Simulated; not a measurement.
Run report: CdPd, single-point calculation

The run: single-point calculation of CdPd (P4/mmm, 2 atoms in the cell). Method and program: DFT, r2SCAN, plane waves, PAW, no spin polarisation.

The structure derives from an entry of the Crystallography Open Database. Figures and captions count atoms from 1; the log counts them from 0 in places.

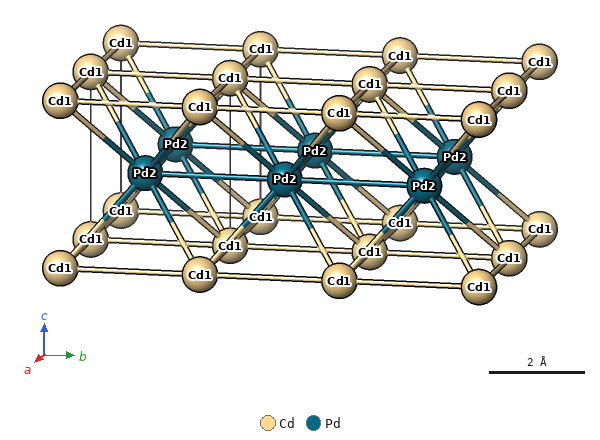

The structure as given in the input (ball-and-stick view of the cell of the calculation, repeated 2 × 3 × 1, seen slightly off an axis; atoms are numbered from 1 in the order of the input). An atom can appear more than once, as a periodic image.

Key numbers

| quantity | value |
| --- | --- |
| outcome | converged |
| space group (tolerance 0.01 Å) | P4/mmm (123) |
| electrons treated | 38 |
| free energy | −15254.5190 eV |
| Fermi energy | 18.463 eV |
| pressure | 1.68 GPa |
| largest force (length of the vector) | under 0.001 eV/Å |
| hardware | 4 threads of Arm Neoverse V1, 24 GiB of memory available, shared host |
| wall time | 16 s (CPU time 61 s) |
| peak memory | 0.63 GiB |

Remarks

Settings chosen away from the usual ones: scf.occupations.width = null, scf.occupations.method = "tetrahedron", basis.ecutwfc = "22.0 Ry", crystal.symmetry = {"detect": false}. These settings are looser than, or depart from, a standard set-up, so the numbers are not reference values for this system. The program warns: the cutoff is below the recommended one; forces and stress from tetrahedron occupations may miss the slope of the energy.

Input file
```yaml
crystal:
  lattice:
    - [3.0276012265, 0.0, 0.0]
    - [0.0, 3.0276012265, 0.0]
    - [0.0, 0.0, 3.6310014709]
  atoms:
    - { symbol: Cd, position: [0.0, 0.0, 0.0] }
    - { symbol: Pd, position: [0.5, 0.5, 0.5] }
  symmetry: { detect: false }
basis:
  ecutwfc: "22.0 Ry"
  ecutrho_ratio: 4
kpoints:
  mp_grid: { grid: [12, 12, 10] }
hamiltonian:
  xc: r2scan
scf:
  occupations: { method: tetrahedron }
output:
  forces: true
  stress: true
```

Run as:
```bash
dft run input.yaml --threads 4 --pin off --max-ram 9216MiB --backend cpu --events-out ev --progress --plain --runs-dir out
```

What the program printed
```
Warning: output.forces, output.stress, relax.cell or npt_langevin: where a Kohn–Sham band that disperses or a degenerate level is filled in part under the method tetrahedron, the forces or the stress that this run publishes need not agree with its energy (scf.occupations.method in the input reference, under Limitations); prefer a smearing scheme for the forces or the stress
Warning: basis.ecutwfc = 299.325248705868 eV is below the records' recommended 500 eV, and the density's cutoff is lower with it unless basis.ecutrho_ratio is high enough to keep the records' density cutoff: compare with a run at a higher cutoff
Warning: basis.ecutrho_ratio = 4 (ecutrho = 1197.300994823472 eV) is below the records' recommended 2000 eV
Engine: dft, aarch64-unknown-linux-gnu
Pseudopotentials: kind: paw
Pseudopotential: Cd, paw, valence charge 20, recommended cutoff 500 eV (meta_gga), Cd.paw
Pseudopotential: Pd, paw, valence charge 18, recommended cutoff 500 eV (meta_gga), Pd.paw
Functional definition: r2SCAN
  parameter k0 = 0.174
  parameter k1 = 0.065
  parameter a1 = 4.9479
  exchange = r2scan_x(k0 = k0, k1 = k1, a1 = a1)
  correlation = r2scan_c
Crystal: 2 atoms, lattice volume = 33.283 Å³
Basis set: ecut = 299.325248705868 eV, 383 PW (Γ), exchange–correlation on 72×72×96 points (64 copies of the dense FFT grid, shifted against one another)
Bands: 23, of which v1, the nominal top of the filled ones, is band 19 counted from 1 (18 counted from 0)
Symmetry: 1 space group operations
k-points: 724 of 1440 (time reversal used)
Non-local potential: Cd, projectors of the file, l = 0: 3, l = 1: 2, l = 2: 2, l = 3: 1
Non-local potential: Pd, projectors of the file, l = 0: 2, l = 1: 2, l = 2: 2, l = 3: 1
PAW form: soft (Blöchl's): semilocal exchange-correlation on the pseudo side does not see the compensation charge
PAW frozen core: Cd, regenerated for the run's functional (the file was generated under x = pbe(κ = 0.804, μ = 0.2195149727645171), c = pbe(β = 0.06672455060314922))
PAW frozen core: Pd, regenerated for the run's functional (the file was generated under x = pbe(κ = 0.804, μ = 0.2195149727645171), c = pbe(β = 0.06672455060314922))
PAW one-centre angular grid: Cd, 590 points (default); XC on 160 Gauss nodes
PAW one-centre angular grid: Pd, 590 points (default); XC on 160 Gauss nodes
Initial density: superposition of atomic densities (neutral atoms: chi_scale 0, normalization atom), corrected by the library's trained network
Initial wavefunctions: pseudopotential atomic-orbital guess
Functional: x = r2scan, c = r2scan; τ floored in thin density (d = 2e-4 eV/Å³)
SCF iter   1: F=—  HF=-15254.505940 eV  |F-HF|=—  |Δ(HF+E_count)|=         —  Δρ=1.47e-2  dr2=3.17e-2  dr2_τ=1.68e-2  ethr=1.77e-3  ⟨swp⟩=5.2  Hψ=65130  notcnv=0
preconditioner: auto → Kerker (q_TF=auto, 2.789 Å⁻¹)  [metal: no gap  n_scr=14 (ndim 8)  ℏωp=30.2 eV  f_vac=0.000]
SCF iter   2: F=—  HF=-15254.518943 eV  |F-HF|=—  |Δ(HF+E_count)|=   1.30e-2  Δρ=8.18e-3  dr2=8.84e-3  dr2_τ=1.59e-3  ethr=8.34e-5  ⟨swp⟩=2.2  Hψ=26798  notcnv=0  defer=13
SCF iter   3: F=—  HF=-15254.519703 eV  |F-HF|=—  |Δ(HF+E_count)|=   7.59e-4  Δρ=2.80e-3  dr2=3.21e-3  dr2_τ=2.06e-4  ethr=2.33e-5  ⟨swp⟩=2.0  Hψ=26906  notcnv=0  defer=13
SCF iter   4: F=—  HF=-15254.519010 eV  |F-HF|=—  |Δ(HF+E_count)|=   6.93e-4  Δρ=6.80e-4  dr2=1.76e-4  dr2_τ=1.07e-5  ethr=8.45e-6  ⟨swp⟩=2.0  Hψ=22722  notcnv=0  defer=13
SCF iter   5: F=—  HF=-15254.519026 eV  |F-HF|=—  |Δ(HF+E_count)|=   1.54e-5  Δρ=2.46e-4  dr2=1.19e-5  dr2_τ=1.29e-6  ethr=4.63e-7  ⟨swp⟩=2.0  Hψ=23227  notcnv=0  defer=13
SCF iter   6: F=—  HF=-15254.519044 eV  |F-HF|=—  |Δ(HF+E_count)|=   1.84e-5  Δρ=7.91e-5  dr2=1.39e-6  dr2_τ=7.77e-8  ethr=3.14e-8  ⟨swp⟩=2.4  Hψ=27571  notcnv=0  defer=13
SCF iter   7: F=-15254.519050 eV  HF=-15254.519049 eV  |F-HF|=6.41e-8  |Δ(HF+E_count)|=   5.41e-6  Δρ=1.90e-5  dr2=7.89e-8  dr2_τ=4.64e-9  ethr=2.63e-10  ⟨swp⟩=2.9  Hψ=71118  notcnv=0
SCF 1 converged in 7 iterations: F = -15254.519050 eV  dr2 = 7.89e-8
  greatest PAW one-centre occupation: 1.003 electrons in one spin orbital (limit 2), on the Pd atom at site 1 (counted from 0), in its partial waves of l = 1
SCF converged after 7 iterations
Stability not checked: this state was not tested for a lower state beside it, because cold or Methfessel-Paxton smearing, or corrected tetrahedra, fill the levels in a way that the test cannot read (fill_not_monotonic; see scf.lower_state_search)
Free energy (F): -15254.519050 eV
Harris-Foulkes:  -15254.519049 eV  (|F-HF|=6.41e-8)
Internal energy: -15254.518954 eV  (E = F + TS)
E sigma→0 (E₀):  -15254.519050 eV
Entropy (-TS):   -0.000095 eV (-0.048 meV/atom)
Fermi energy:    18.462920 eV
--- Per-component energies (eV) ---
  E_band       = -520.117777
  E_kinetic    = 1027.510775
  E_local      = -4423.540460  (includes V_loc(G=0)·N_el)
  E_nonlocal   = 247.981148
  E_hartree    = 1991.576361
  E_xc         = -330.977674
  E_vxc        = -482.096432  (∫ρ·V_xc dr)
  E_paw        = -7877.040519  (= ΣΔE_a)
  E_vpaw       = -907.932193  (= ΣTr[D̂ρ^β])
  E_aug_tail   = 0.001546  (compensation charges beyond the density's cutoff)
  E_vtau       = 34.818382  (kinetic-family band-sum trace: ∫τ·v_τ [+ j·A + Jᵃ·Aᵃ] dr)
  E_ewald      = -5889.013274
  E_core_change = -1.016857  (= ΣΔE_core)
  E_smearing   = -0.000095  (= −TS)
  E_closure    = -0.000000  (closes the sum)
  Σ components = -15254.519050   (vs F -15254.519050, Δ=0.00e0)
--- Forces (eV/Å), atoms counted from 1 ---
  atom   1  Cd     0.00000003    -0.00000001    -0.00000002
  atom   2  Pd    -0.00000003    -0.00000000     0.00000001
  max |Σ_I F_I| component: 1.32e-8 eV/Å
--- Stress (GPa, compression-positive) ---
        1.550308      -0.000000       0.000000
       -0.000000       1.550308       0.000000
        0.000000       0.000000       1.937124
  P = ⅓ Tr σ = 1.6792 GPa (16.792 kbar)
--- Band table (eV; the first three rows and the last of 724) ---
  k-point 0: bands = ["-87.2659", "-68.3617", "-47.3970", "-47.3970", "-47.3690", "-33.2981", "-33.2208", "-33.2208", "8.4254", "8.6306", "9.4983", "9.4983", "9.5571", "9.7321", "14.6366", "15.0162", "16.4652", "16.4652", "16.7442", "21.7514", "27.0121", "27.0121", "28.0962"]
  k-point 1: bands = ["-87.2658", "-68.3619", "-47.3969", "-47.3969", "-47.3698", "-33.3003", "-33.2206", "-33.2206", "8.4383", "8.6582", "9.5010", "9.5010", "9.7046", "9.7368", "14.6124", "14.9751", "16.3954", "16.3954", "16.7347", "20.9478", "27.2753", "27.2753", "29.1033"]
  k-point 2: bands = ["-87.2658", "-68.3621", "-47.3967", "-47.3967", "-47.3708", "-33.3040", "-33.2204", "-33.2204", "8.4725", "8.7351", "9.5066", "9.5066", "9.7482", "10.1436", "14.5489", "14.8711", "16.2167", "16.2167", "16.7086", "19.3530", "28.0265", "28.0265", "31.2667"]
  k-point 723: bands = ["-87.2623", "-68.3515", "-47.4245", "-47.4245", "-47.3672", "-33.2952", "-33.2948", "-33.2948", "8.6911", "8.9726", "8.9726", "9.8654", "10.1709", "13.8350", "14.0922", "14.0922", "16.5708", "17.4077", "22.6510", "24.2668", "24.2668", "24.3539", "24.3539"]
```
